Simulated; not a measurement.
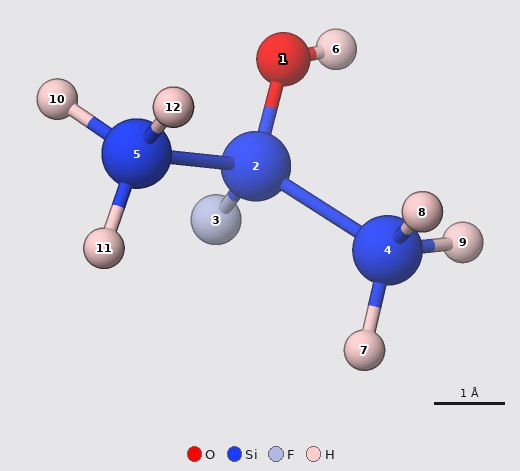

*The structure as given in the input (ball-and-stick view, seen at a tilt; atoms are numbered from 1 in the order of the input).*

Bond lengths as drawn: F–Si 1.61 Å, H–O 0.96 Å, H–Si 1.49 Å, O–Si 1.64 Å and Si–Si 2.34 to 2.35 Å.

Si$_{3}$H$_{7}$OF: molecular dynamics (part 1 of 2)

Si$_{3}$H$_{7}$OF, computed with RKS PBE/def2-SVP.

The geometry comes from this level: PBE0-D4/def2-TZVP. Figures and captions count atoms from 1; the log counts them from 0 in places.

### The input
```yaml
crystal:
  periodic: [false, false, false]
  atoms:
    - {symbol: O, position_ang: [0.292748, 2.005545, 0.324321]}
    - {symbol: Si, position_ang: [0.406198, 0.371702, 0.450656]}
    - {symbol: F, position_ang: [1.359346, -0.003026, 1.693026]}
    - {symbol: Si, position_ang: [-1.688037, -0.595346, 0.918458]}
    - {symbol: Si, position_ang: [1.430462, -0.357124, -1.528760]}
    - {symbol: H, position_ang: [-0.195451, 2.486293, 0.995444]}
    - {symbol: H, position_ang: [-1.547325, -2.045717, 1.214063]}
    - {symbol: H, position_ang: [-2.586650, -0.428236, -0.255827]}
    - {symbol: H, position_ang: [-2.312553, 0.079797, 2.091145]}
    - {symbol: H, position_ang: [2.740230, 0.317066, -1.728777]}
    - {symbol: H, position_ang: [1.640198, -1.828287, -1.459595]}
    - {symbol: H, position_ang: [0.537935, -0.057966, -2.680253]}
basis:
  gaussian: {orbitals: def2-SVP}
hamiltonian: {xc: {name: PBE}}
md: {timestep: 2 fs, n_steps: 20, ensemble: nvt_nose_hoover, temperature: 500, initial_velocities: maxwell_boltzmann, seed: 195}
```

Hardware: 4 threads of INTEL XEON PLATINUM @ 2.10GHz, 23 GiB of memory available, shared host.

Run as:
```bash
dft run in.yaml --threads 4 --pin off --events-out ev --progress --plain --max-ram 10444MiB
```

### What the program printed
```
Functional definition: PBE
  name "PBE"
  cite "Perdew, Burke & Ernzerhof, Phys. Rev. Lett. 77, 3865 (1996) doi:10.1103/PhysRevLett.77.3865"
  parent pbe
  parameter kappa = 0.804
  parameter beta = 0.06672455060314922
  exchange = pbe_x(kappa = kappa, mu = beta*pi^2/3)
  correlation = pbe_c(beta = beta)
1285 factors; their error is unknown
mean field evaluation 1: about -28477.9569 eV, gradient 6.1e1 eV
mean field evaluation 2: about -28445.6471 eV, gradient 1.4e2 eV
mean field evaluation 4: about -28484.3397 eV, gradient 1.3e1 eV
mean field evaluation 8: about -28484.6206 eV, gradient 1.3e-1 eV
mean field evaluation 16: about -28484.5118 eV, gradient 7.8e-5 eV
mean field -28484.51179289 eV, -1046.7865008932 hartree, gradient 7.8e-5 eV, S^2 0.000000; 0 other end points of the search recorded, 0 dependent functions left out
the calculation of the forces begins
reference -28484.51183341 eV, -1046.7865023822 hartree; 33, 33 occupied and 84, 84 virtual orbitals, 1285 factors
md step     0: t =     0.00 fs  T =   500.0 K  F+E_penalty+E_count = -28484.51179289 eV  E_kin = 0.646300 eV  conserved = -28483.86549290 eV  (26 SCF iters)
these checks for a lower state are left out or cut short: starts, cluster_reference, orbital_swaps, neighbouring_geometries, increment
1285 factors; their error is unknown
mean field -28484.45387039 eV, -1046.7843722806 hartree, gradient 1.4e-5 eV, S^2 0.000000; 0 other end points of the search recorded, 0 dependent functions left out
[... from here on the field's lines of each further geometry are left out, up to the last ...]
md step     1: t =     2.00 fs  T =   463.0 K  F+E_penalty+E_count = -28484.45387039 eV  E_kin = 0.598419 eV  conserved = -28483.85545583 eV  (29 SCF iters)
md step     2: t =     4.00 fs  T =   394.6 K  F+E_penalty+E_count = -28484.35779301 eV  E_kin = 0.510042 eV  conserved = -28483.84779429 eV  (29 SCF iters)
md step     3: t =     6.00 fs  T =   366.1 K  F+E_penalty+E_count = -28484.33006173 eV  E_kin = 0.473177 eV  conserved = -28483.85704197 eV  (29 SCF iters)
md step     4: t =     8.00 fs  T =   315.9 K  F+E_penalty+E_count = -28484.26329679 eV  E_kin = 0.408270 eV  conserved = -28483.85538170 eV  (29 SCF iters)
md step     5: t =    10.00 fs  T =   234.0 K  F+E_penalty+E_count = -28484.15351719 eV  E_kin = 0.302424 eV  conserved = -28483.85171190 eV  (29 SCF iters)
md step     6: t =    12.00 fs  T =   180.6 K  F+E_penalty+E_count = -28484.07408188 eV  E_kin = 0.233474 eV  conserved = -28483.84153793 eV  (29 SCF iters)
md step     7: t =    14.00 fs  T =   221.9 K  F+E_penalty+E_count = -28484.14184615 eV  E_kin = 0.286819 eV  conserved = -28483.85639549 eV  (29 SCF iters)
md step     8: t =    16.00 fs  T =   250.9 K  F+E_penalty+E_count = -28484.18171195 eV  E_kin = 0.324305 eV  conserved = -28483.85942617 eV  (29 SCF iters)
md step     9: t =    18.00 fs  T =   232.6 K  F+E_penalty+E_count = -28484.14416086 eV  E_kin = 0.300688 eV  conserved = -28483.84628505 eV  (29 SCF iters)
md step    10: t =    20.00 fs  T =   261.0 K  F+E_penalty+E_count = -28484.18460632 eV  E_kin = 0.337390 eV  conserved = -28483.85097747 eV  (28 SCF iters)
md step    11: t =    22.00 fs  T =   310.8 K  F+E_penalty+E_count = -28484.25584283 eV  E_kin = 0.401707 eV  conserved = -28483.85914108 eV  (29 SCF iters)
md step    12: t =    24.00 fs  T =   299.4 K  F+E_penalty+E_count = -28484.23753460 eV  E_kin = 0.387049 eV  conserved = -28483.85694461 eV  (28 SCF iters)
md step    13: t =    26.00 fs  T =   242.6 K  F+E_penalty+E_count = -28484.15423391 eV  E_kin = 0.313594 eV  conserved = -28483.84850965 eV  (29 SCF iters)
md step    14: t =    28.00 fs  T =   233.5 K  F+E_penalty+E_count = -28484.13740424 eV  E_kin = 0.301824 eV  conserved = -28483.84482081 eV  (29 SCF iters)
md step    15: t =    30.00 fs  T =   283.6 K  F+E_penalty+E_count = -28484.21788859 eV  E_kin = 0.366584 eV  conserved = -28483.86218551 eV  (29 SCF iters)
md step    16: t =    32.00 fs  T =   278.5 K  F+E_penalty+E_count = -28484.19646617 eV  E_kin = 0.359933 eV  conserved = -28483.84933210 eV  (28 SCF iters)
md step    17: t =    34.00 fs  T =   283.2 K  F+E_penalty+E_count = -28484.19814291 eV  E_kin = 0.366045 eV  conserved = -28483.84695340 eV  (29 SCF iters)
md step    18: t =    36.00 fs  T =   337.9 K  F+E_penalty+E_count = -28484.27166824 eV  E_kin = 0.436818 eV  conserved = -28483.85213078 eV  (28 SCF iters)
md step    19: t =    38.00 fs  T =   387.2 K  F+E_penalty+E_count = -28484.34137857 eV  E_kin = 0.500471 eV  conserved = -28483.86115718 eV  (29 SCF iters)
the calculation of the forces begins
reference -28484.29420894 eV, -1046.7785048305 hartree; 33, 33 occupied and 84, 84 virtual orbitals, 1285 factors
1285 factors; their error is unknown
mean field evaluation 192: about -28484.2942 eV, gradient 6.2e-4 eV
mean field -28484.29416852 eV, -1046.7785033450 hartree, gradient 1.5e-5 eV, S^2 0.000000; 1 other end points of the search recorded, 0 dependent functions left out
the calculation of the forces begins
reference -28484.29420894 eV, -1046.7785048305 hartree; 33, 33 occupied and 84, 84 virtual orbitals, 1285 factors
md step    20: t =    40.00 fs  T =   359.8 K  F+E_penalty+E_count = -28484.29416852 eV  E_kin = 0.465112 eV  conserved = -28483.85247683 eV  (28 SCF iters)
```

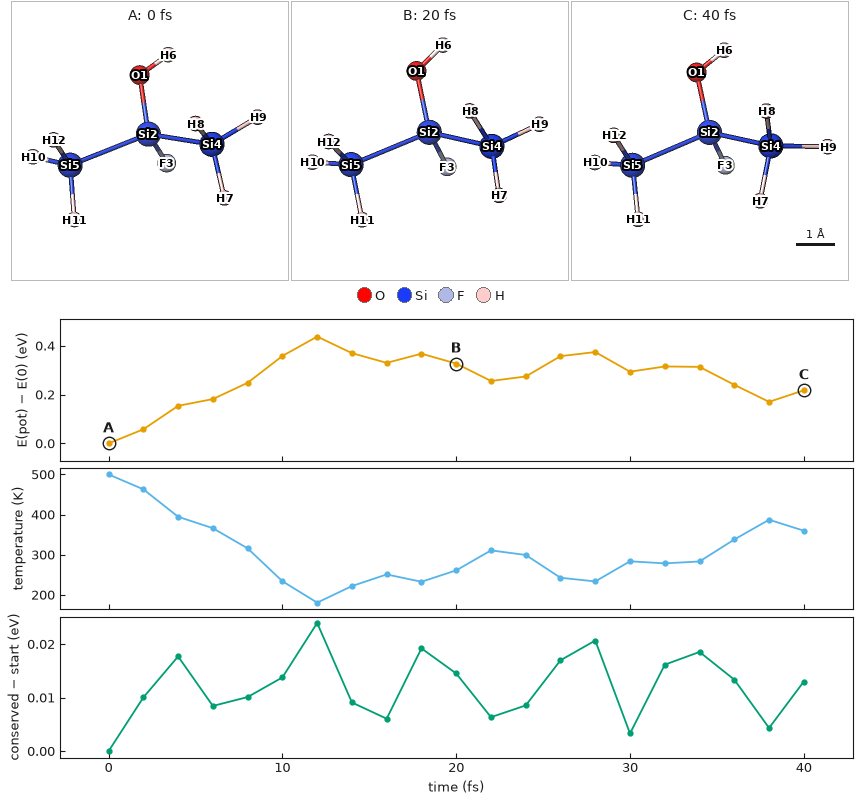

*Frames of the molecular dynamics (ball-and-stick, seen at a tilt) above the curves, on which the letters mark them.*

The trajectory kept here has 21 frames over 40 fs. The temperature starts at 500 K, ranges from 181 to 500 K and averages 298 K over the second half. The potential energy ends 0.218 eV above its first value. The conserved quantity stays within 0.024 eV. After an unweighted best fit of the last frame on the first, the root-mean-square displacement is 0.34 Å, and H9 has moved furthest (0.67 Å).

```
Total energy: -28484.29420894 eV, -1046.7785048305 hartree
Atom 0 at     0.304021     2.073820     0.223954 Å, force     0.738015    -0.165907    -0.273567 eV/Å
Atom 1 at     0.432612     0.439758     0.516682 Å, force    -1.383788    -0.416934    -1.646785 eV/Å
Atom 2 at     1.418092    -0.040677     1.689980 Å, force     0.769995    -0.054008     1.228965 eV/Å
Atom 3 at    -1.703358    -0.629813     0.869349 Å, force    -0.045282    -0.499139     1.122153 eV/Å
Atom 4 at     1.378165    -0.385718    -1.479422 Å, force    -0.130141    -0.205919     0.259888 eV/Å
Atom 5 at    -0.248668     2.581614     0.813795 Å, force    -0.568061     0.581188     0.637674 eV/Å
Atom 6 at    -1.337680    -2.103833     0.568099 Å, force    -0.340666     0.548171    -0.036340 eV/Å
Atom 7 at    -2.838788    -0.117066    -0.027677 Å, force     0.420679    -0.195812     0.230513 eV/Å
Atom 8 at    -2.215340    -0.668223     2.388741 Å, force     0.388299     0.185320    -1.223799 eV/Å
Atom 9 at     2.746230     0.136996    -1.681839 Å, force     0.482210     0.193918    -0.006045 eV/Å
Atom 10 at     1.468546    -1.890984    -1.443448 Å, force    -0.082301     0.043436    -0.033103 eV/Å
Atom 11 at     0.563971     0.071224    -2.637019 Å, force    -0.248957    -0.014313    -0.259552 eV/Å
Dipole moment:    -0.254911     0.257490     0.089565 e Å
```

### Trajectory as extended XYZ (Å, eV, eV/Å), 18 of the 21 frames kept, from step=0 to step=20
```
12
Properties=species:S:1:pos:R:3:forces:R:3 step=0 time_fs=0.0 energy=-28484.51179 temperature=500.0
O     0.2927    2.0055    0.3243    0.2894   0.7478  -0.6305
Si    0.4062    0.3717    0.4507   -0.6743  -0.6112  -0.8743
F     1.3593   -0.0030    1.6930    0.8499  -0.3639   1.1039
Si   -1.6880   -0.5953    0.9185    0.2089   0.0755  -0.0602
Si    1.4305   -0.3571   -1.5288   -0.1112   0.0726   0.1858
H    -0.1955    2.4863    0.9954   -0.3725   0.3469   0.5026
H    -1.5473   -2.0457    1.2141    0.0080  -0.3230   0.0733
H    -2.5867   -0.4282   -0.2558   -0.2174   0.0340  -0.2450
H    -2.3126    0.0798    2.0911   -0.1415   0.1360   0.2530
H     2.7402    0.3171   -1.7288    0.2895   0.1424  -0.0470
H     1.6402   -1.8283   -1.4596    0.0551  -0.3179   0.0052
H     0.5379   -0.0580   -2.6803   -0.1839   0.0609  -0.2668
12
Properties=species:S:1:pos:R:3:forces:R:3 step=1 time_fs=2.0 energy=-28484.45387 temperature=463.0
O     0.2917    2.0223    0.3172   -0.3023   0.9869   0.2186
Si    0.4061    0.3719    0.4504   -0.6668  -0.0467  -0.4162
F     1.3650   -0.0117    1.6986    0.6904  -0.2453   0.7966
Si   -1.6893   -0.6034    0.9216    0.7134  -0.0891  -1.0891
Si    1.4241   -0.3578   -1.5247    0.4662   0.3055  -0.5800
H    -0.2054    2.5892    0.9560    0.3464  -0.6358  -0.3943
H    -1.5865   -2.0533    1.1826    0.0178  -0.4979   0.0449
H    -2.5176   -0.3520   -0.2972   -0.2581  -0.0346  -0.0987
H    -2.2737    0.0385    2.0656   -0.6285   0.6268   1.0746
H     2.7948    0.3187   -1.7548   -0.5412  -0.2603   0.1403
H     1.6452   -1.8475   -1.4258   -0.0446   0.0452  -0.0625
H     0.5448   -0.0374   -2.7392    0.2073  -0.1548   0.3657
12
Properties=species:S:1:pos:R:3:forces:R:3 step=2 time_fs=4.0 energy=-28484.35779 temperature=394.6
O     0.2898    2.0414    0.3107   -0.2612   0.5250   0.2166
Si    0.4051    0.3721    0.4497   -0.5491   0.4787   0.0452
F     1.3720   -0.0208    1.7059    0.4663  -0.0979   0.4245
Si   -1.6895   -0.6115    0.9233    0.6492  -0.0714  -1.3903
Si    1.4184   -0.3581   -1.5214    0.8186   0.2799  -1.0340
H    -0.2021    2.6677    0.9014    0.4007  -0.9101  -0.3858
H    -1.6250   -2.0800    1.1529   -0.0008  -0.2800  -0.0379
H    -2.4584   -0.2772   -0.3423   -0.1789  -0.1643   0.2592
H    -2.2590    0.0212    2.0813   -0.6454   0.6062   1.0189
H     2.8286    0.3103   -1.7754   -0.9445  -0.4262   0.2677
H     1.6486   -1.8649   -1.3944   -0.1320   0.3514  -0.1263
H     0.5596   -0.0229   -2.7841    0.3771  -0.2912   0.7421
12
Properties=species:S:1:pos:R:3:forces:R:3 step=4 time_fs=8.0 energy=-28484.26330 temperature=315.9
O     0.2863    2.0797    0.2970    0.8092  -1.7643  -0.8170
Si    0.4010    0.3750    0.4488   -0.1324   1.1845   0.7863
F     1.3883   -0.0394    1.7221   -0.0317   0.2183  -0.3130
Si   -1.6879   -0.6277    0.9217   -0.1726   0.4974  -0.0729
Si    1.4105   -0.3576   -1.5191    0.6806  -0.0681  -0.6197
H    -0.1788    2.7550    0.7836   -0.5658   0.2216   0.7544
H    -1.7025   -2.1493    1.0861    0.0064   0.4730  -0.1439
H    -2.3591   -0.1517   -0.3909   -0.2017  -0.3893   0.6604
H    -2.2879    0.0374    2.1946    0.1426  -0.3279  -0.7178
H     2.7906    0.2472   -1.7842   -0.3156  -0.0757   0.2611
H     1.6382   -1.8562   -1.3475   -0.1837   0.2557  -0.1585
H     0.6291   -0.0280   -2.7883   -0.0355  -0.2253   0.3807
12
Properties=species:S:1:pos:R:3:forces:R:3 step=5 time_fs=10.0 energy=-28484.15352 temperature=234.0
O     0.2872    2.0933    0.2874    0.0778  -0.8518  -0.0303
Si    0.3986    0.3787    0.4498    0.0739   1.2383   1.0454
F     1.3967   -0.0481    1.7296   -0.2425   0.3517  -0.6017
Si   -1.6872   -0.6350    0.9203   -0.2530   0.6647   0.3752
Si    1.4081   -0.3574   -1.5196    0.1729  -0.2962   0.1622
H    -0.1959    2.8072    0.7639    0.1932  -0.9482   0.0019
H    -1.7413   -2.1631    1.0450    0.0435   0.5424  -0.1259
H    -2.3198   -0.1097   -0.3791   -0.3489  -0.3719   0.5027
H    -2.3013    0.0350    2.2258    0.3102  -0.5129  -1.0625
H     2.7427    0.2059   -1.7727    0.6196   0.3480   0.1239
H     1.6225   -1.8338   -1.3332   -0.1491  -0.1137  -0.1145
H     0.6681   -0.0453   -2.7614   -0.4974  -0.0506  -0.2762
```

Cost: the run behind this (12 atoms in its input) took 18 s (wall time) on 4 threads of Intel Xeon Platinum 8581C. The machine was shared, so the time is rough. The program was a development build.
